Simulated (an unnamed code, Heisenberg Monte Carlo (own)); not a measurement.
## From J_ij to an ordering temperature, by hand: EuSe

The couplings of EuSe come from one DFT run. What ordering temperature do they give in mean field, and can the program's values be reproduced by hand?

Calculated with the unnamed code; PBEsol with U = 6 eV on Eu f; plane-wave spin-polarised DFT, collinear, default PAW files, exchange couplings from one run's states.

In doubt: couplings from runs with rigid moments are approximate, which bears on exchange couplings and what follows from them.

## Step 1: Set-up

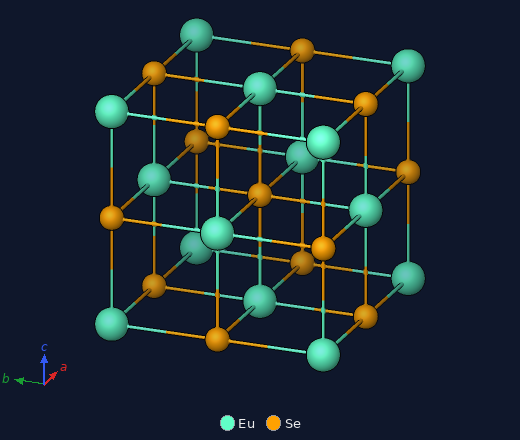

The cell as given, from a free direction (europium green, selenium orange). This picture shows the conventional cell, with its axes. Some periodic images of atoms are drawn too.

## Step 2: The couplings

File input.yaml:

```yaml
crystal:
  lattice:
    - [0.0, 3.0955, 3.0955]
    - [3.0955, 0.0, 3.0955]
    - [3.0955, 3.0955, 0.0]
  atoms:
    - { symbol: Eu, position: [0.0, 0.0, 0.0], spin: 6.9 }
    - { symbol: Se, position: [0.5, 0.5, 0.5] }
magnetization:
  spin_polarized: true
kpoints:
  mp_grid: { grid: [8, 8, 8] }
  band_path:
    path:
      - [0.0, 0.0, 0.0]
      - [0.5, 0.0, 0.5]
      - [0.625, 0.25, 0.625]
      - [0.375, 0.375, 0.75]
      - [0.0, 0.0, 0.0]
      - [0.5, 0.5, 0.5]
      - [0.5, 0.25, 0.75]
    npoints: 11
hamiltonian:
  xc: pbesol
  hubbard:
    sites: [{ species: Eu, l: f, u_eff: 6.0 }]
    projectors: ortho-atomic
scf:
  occupations: { method: fermi_dirac, width: 0.05 }
  lower_state_search: "off"
output:
  write_bands: true
  eigenstates:
    nscf_kmesh: { grid: [10, 10, 10] }
    top_band: c51
    exchange_couplings: { magnetic: [{ species: Eu }] }
checkpoint:
  read: ground.run
```

Started as:

```
$ dft run input.yaml --threads 4 --pin off --max-ram 8192MiB --backend cpu --events-out ev --progress --plain --runs-dir out
```

Numbers of over 12 decimals in the logs are rounded to 6 here.

The program printed:

```text
[...]
k-point 0 ↑: bands = [... 13 lower, 7.9736, 8.1273, 8.1273, 8.1273, 9.2081, 9.2081, 9.2081, 10.9396, ... 3 higher]
  k-point 1 ↑: bands = [... 13 lower, 7.9831, 8.1086, 8.1086, 8.1281, 8.7003, 8.9105, 8.9105, 11.4488, ... 3 higher]
  k-point 2 ↑: bands = [... 13 lower, 8.0037, 8.0676, 8.0676, 8.1297, 8.2920, 8.4471, 8.4471, 11.7874, ... 3 higher]
  k-point 28 ↓: bands = [... 13 lower, 12.8352, 12.8352, 14.3989, 15.0879, 16.1119, 18.1468, 18.1468, 18.3084, ... 3 higher]
Occupation matrices written to <dir>
[key lines of the parts left out:]
SCF converged after 2 iterations
Magnetization: 7.0000 μB (20.0000 up, 13.0000 down)
Free energy (F): -14092.435786 eV
Fermi energy:    9.522606 eV
```

Elapsed: 62 s, on 4 threads of Intel Xeon Platinum 8488C (Sapphire Rapids), shared host; peak memory 3.1 GiB.

This run about the ferromagnetic state, at constrained moments, gave the couplings below. The convention is E = −Σ J_ij e_i·e_j over ordered pairs of unit vectors, so every pair counts twice and J > 0 favours parallel moments. The Eu atoms that carry the moments see the same couplings, so one of them stands for all; s is +1 for neighbours whose moment is parallel in this state and −1 for opposed ones.

```csv
distance (Å),neighbours z,s,J (meV)
4.38,12,+1,0.326
6.19,6,+1,-0.179
```

Shells beyond 6.19 Å are left out: from this cut on the running sum stays, over the next shells, within 2.5 % of the sum out to 10.7 Å, so closeness to the program's value is partly built in; the exercise shows the formula.

## Step 3: The molecular field

In mean field each spin sees h = 2 J₀ m along its own direction, with J₀ = Σ z s J (the 2 comes from counting each pair twice). For classical unit spins m = coth x − 1/x with x = h/k_BT, which is x/3 for small x, so order sets in at k_BT = 2 J₀/3.

| distance (Å) | z × s × J | term (meV) | running J₀ (meV) | 2 J₀/3k_B (K) |
| --- | --- | --- | --- | --- |
| 4.38 | 12 × (+1) × (0.326) | 3.91 | 3.91 | 30.3 |
| 6.19 | 6 × (+1) × (-0.179) | -1.07 | 2.84 | 22.0 |

With k_B = 0.08617 meV/K: T = 2 × 2.838 / (3 × 0.08617) = 22.0 K. The program, summing all shells, gives 22.3 K.

## Step 4: Spin waves

A small precession e_i ∝ exp(iq·R_i) about the ferromagnet obeys ħω(q) = (2g/μ)[J(0) − J(q)], without damping, with g = 2, μ = 6.997 the moment in Bohr magnetons that a rotation carries, and J(q) = Σ J cos(q·R). At the point X, q = (0.500, 0.000, 0.500) in fractions of the reciprocal vectors:

| distance (Å) | z | Σ cos(q·R) | (z − Σ cos) × J (meV) |
| --- | --- | --- | --- |
| 4.38 | 12 | -4.00 | 5.22 |
| 6.19 | 6 | 6.00 | 0 |

The sum is 5.22 meV, so ħω = 4 × 5.216 / 6.997 = 2.98 meV. The program's branch has 2.99 meV there.

## Step 5: Long waves

For small q, 1 − cos(q·R) ≈ (q·R)²/2, and the mean over directions gives q²R²/6. So ħω = D q² with D = (4/μ) Σ z J R²/6 = 3.22 meV Å² from the listed shells; the program's fit gives 3.32 meV Å². The two agree.

## Step 6: Energies of other orders

The energy of a collinear order is −Σ z s J a spin, with the signs s of that order. Summed by program over every pair out to 10.7 Å, against the free energies of self-consistent runs at a smearing of 0.05 eV (meV a magnetic atom, above «ferro +»; q in fractions of the reciprocal vectors of the smallest cell):

| typed order | from the couplings | self-consistent | largest moment (μB) |
| --- | --- | --- | --- |
| antiferro q=(0,0,1/2) +− | 1.77 | 1.30 | 6.90 |
| antiferro q=(0,1/2,1/2) +− | 5.22 | 5.03 | 6.90 |

## Step 7: Outcome

```yaml
j0_from_the_table: 2.84 meV
mean_field_temperature_by_hand: 22.0 K
mean_field_temperature_of_the_program: 22.3 K
magnon_at_x_by_hand_and_by_the_program: 2.98 and 2.99 meV
spin_wave_stiffness_by_hand_and_by_the_program: 3.22 and 3.32 meV Å²
```

In words: The table gives J₀ = 2.84 meV and a mean-field temperature of 22.0 K, 1.4 % from the program's value. Summed by distance, the neighbours at 4.38 Å support the order most, with 3.91 meV. The negative terms, 1 of 2, work against the order and lower J₀ by 1.07 meV together. The couplings miss the energies of the other orders by up to 36 %; leaving out the last 1 Å of pairs moves the sums by up to 0.0102 meV. Fluctuations lower the estimate: 13.6 K by Tyablikov, 15.1 K by Monte Carlo (own code), smoothed heat-capacity peak and 16.6 K by its susceptibility peak, against 22.3 K in mean field.

Caveats: In sibling runs with other settings (the kind of rotation, the Hubbard U, the functional and Hund's J; 1 of 6 at rigid moments) the mean-field temperature, where this order stays the lowest by its couplings, runs from 17.6 to 142 K; it is not, or not firmly, in 1 (U = 8.4 eV on Eu f). This exercise is set only for crystals whose listed pairs give the program's mean-field value within 4 %, so that agreement is no test of the method. Temperatures are for classical spins of fixed length. Couplings of f moments are uncertain: rigid ones can be several times the constrained ones, and both can miss. Leaving out the upper third of the empty bands moves the rigid couplings of this run by 22 % of the largest, so the sums are far from converged. The cell is a database entry; whether it is the phase that this substance takes at low temperature was not checked, so the results belong to this structure alone. The program's own search for lower states was off in the run that this rests on. The 4f shell is half filled, so it carries no orbital moment to first order.

[Logs and program files are shortened in this print: banners, set-up blocks, solver, clock and traceback lines can be left out without a mark of their own.]

[Logs are printed without paths, hosts, clocks, repeated set-up lines and the standing remarks that a program may print on its own settings, such as how far it seeks lower states.]

[Hosts, paths, dates, database ids (printed as entryN), source tags and the programs' standing remarks are cut or masked in the printed files.]

[Where a cell is said to come from a database of computed structures, the database is the Materials Project.]
